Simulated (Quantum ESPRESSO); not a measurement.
# Where the states of an Al(110) film live

A slab of Al (space group Fm3̄m) with (110) faces, 12 atomic planes thick (a = 4.050 Å and b = 2.864 Å in the plane). Dots are coloured by the share of each state in the outer layers of the two faces and the vacuum beyond; lines join the levels by number. Taken from a PBEsol calculation by Quantum ESPRESSO (a plane-wave cutoff of 544 eV and 10 × 14 × 1 k-points). Zero is the Fermi level.

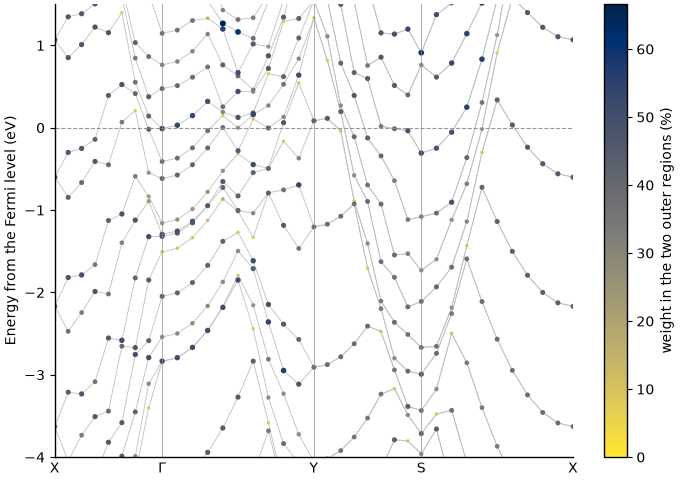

Some levels at the labelled points lean to the surface, such as the one at 0.91 eV at S with 59 % in the outer regions and 9 % in the middle one.

| point | energy (eV) | weight in the two outer regions (%) | weight in the middle region (%) |
| --- | --- | --- | --- |
| S | 0.91 | 59 | 9 |
| Γ | −1.29 | 48 | 15 |

In a film of 12 planes a surface state's tails reach the middle, and a standing wave with a node there has little weight in it, so the two are hard to tell apart. For comparison, half of all levels shown have more than 40 % of their weight in the outer regions and more than 21 % in the middle one.

Bulk bands come out as bundles of lines, one for each standing wave across the film, where a thick crystal would show a filled area. Spin–orbit coupling is left out.

Wall times in the study that this comes from, which may hold more runs than are used here (Quantum ESPRESSO's pw.x, PBEsol, Al, 12 atoms, cutoff 544.2 eV), all on 4 MPI ranks of Arm Neoverse V1, shared host:

| run | k-mesh | wall time |
| --- | --- | --- |
| SCF | 10×14×1 | 2.3 min |
| bands at fixed density | – | 63 s |

Each time is that of one step. Some steps read the files of earlier runs, which need not all be listed here.

[This study's Quantum ESPRESSO runs used version 7.5.]
